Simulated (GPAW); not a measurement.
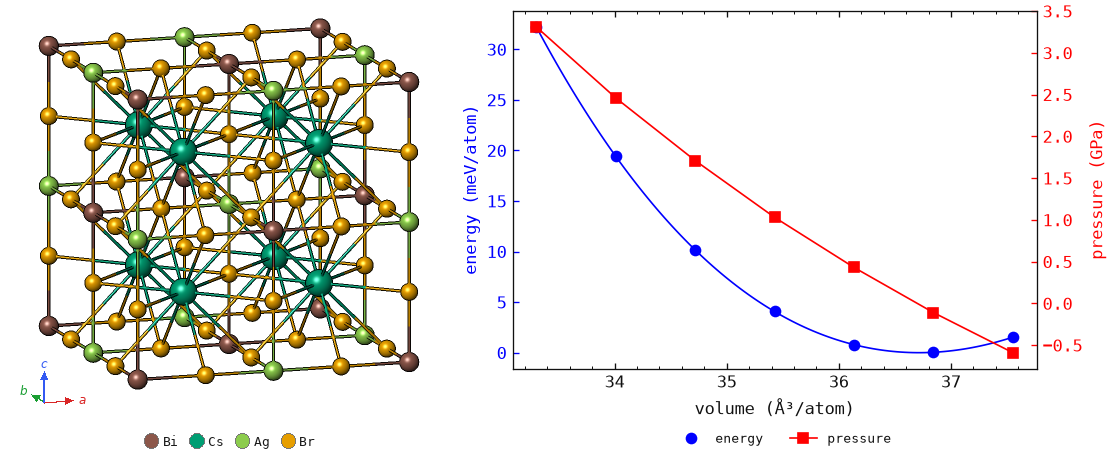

The plot gives the computed energy and pressure against volume for Cs₂AgBiBr₆, space group Fm-3m (No. 225). The conventional cell is drawn beside the plot.

Cell as given: a = 7.942 Å, b = 7.942 Å, c = 7.942 Å, α = 60.00°, β = 60.00°, γ = 60.00°; 10 atoms.

Computed with GPAW 26.7.0: PAW DFT in plane waves, on a grid or in atomic orbitals, no spin polarisation; energies at scaled volumes of the given cell, shape and fractions fixed, counted from the fit's minimum, third-order Birch-Murnaghan fit. Level: rSCAN.

- k mesh: 3×3×3
- occupations: Fermi–Dirac
- smearing width: 0.05 eV
- potentials: GPAW PAW data sets (gpaw data 1.2.1)
- wave cutoff: 600 eV
- program settings: basis pw

Tabulate the plotted points.

```
volume (Å³/atom)  energy (meV/atom)  pressure (GPa)
           33.30              32.21            3.31
           34.01              19.41            2.46
           34.72              10.16            1.71
           35.43               4.07            1.03
           36.14               0.78            0.43
           36.84               0.04           -0.11
           37.55               1.54           -0.59
```

Keep in mind: the fit and the printed pressures don't fully agree, or the minimum lies near the end of the range; spin-orbit coupling left out, heavy elements.

Run time: the rSCAN equation of state behind this (10 atoms in its input) took 22 min on one thread of AMD EPYC 7B13 (Zen 3). The host was shared with other jobs.
